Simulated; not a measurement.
# Atoms in HCl

HCl in the orthorhombic space group Cmc2₁, a = 6.409 Å, b = 5.122 Å and c = 4.940 Å. The picture shows the structure after relaxing cell and atoms with PBEsol.

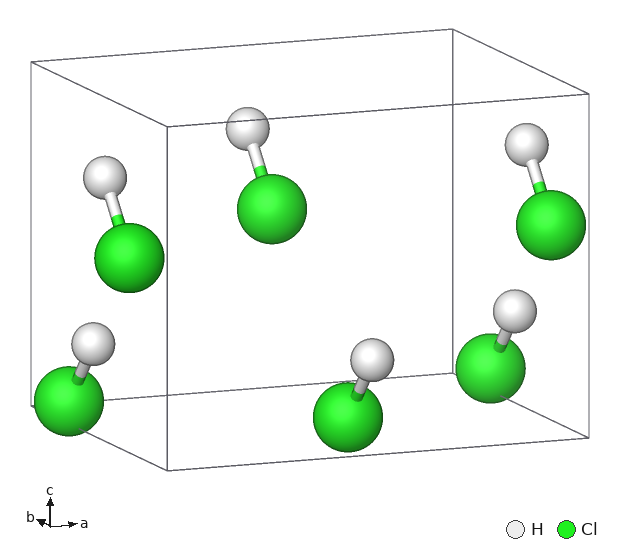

Thin lines mark the conventional cell.

## Read from the plot

1. How many Cl atoms surround each H, and how far away?
2. And seen from Cl: to which atoms is it bound?
3. Which formula do these two numbers give?

## Answers

1. One Cl, 1.34 Å away.
2. To one H.
3. Each H has 1 bonds to Cl and each Cl has 1 to H, so there is 1/1 = 1 Cl for each H: HCl.

Whether HCl takes this structure at room conditions isn't tested here.

The run (cell relaxation, PBEsol, HCl, 4 atoms, k-mesh 6×6×4, cutoff 420 eV) took 8.1 s on 4 threads of Arm Neoverse V2, shared host.
